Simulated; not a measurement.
# Electron bands of CsPbCl₃

CsPbCl₃ in the cubic space group Pm3̄m, a = 5.605 Å. These bands were taken from a PBE calculation by the program (a plane-wave cutoff of 420 eV and 4 × 4 × 4 k-points). Dots are the computed points. Zero is the top of the valence band.

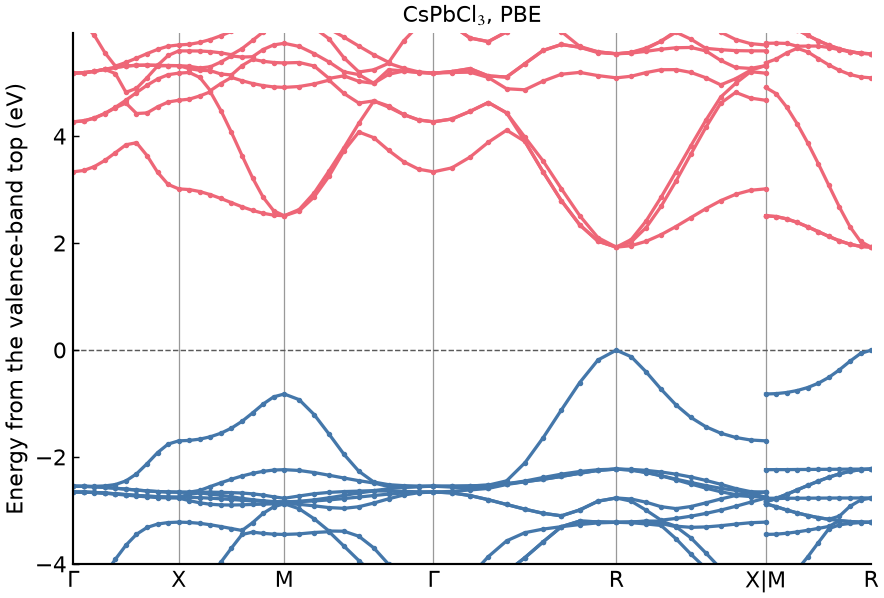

Both band edges lie at R on this path. The smallest gap on the path, 1.93 eV, is a vertical one to within 0.01 eV. Gaps from PBE tend to fall short of measured ones, often by a third or more. No spin–orbit coupling is included, which for Pb changes the bands noticeably.

Cost of the run (SCF and bands, PBE, CsPbCl3, 5 atoms, k-mesh 4×4×4, cutoff 420 eV): 3.2 s of wall time on 4 threads of Arm Neoverse V1, shared host.
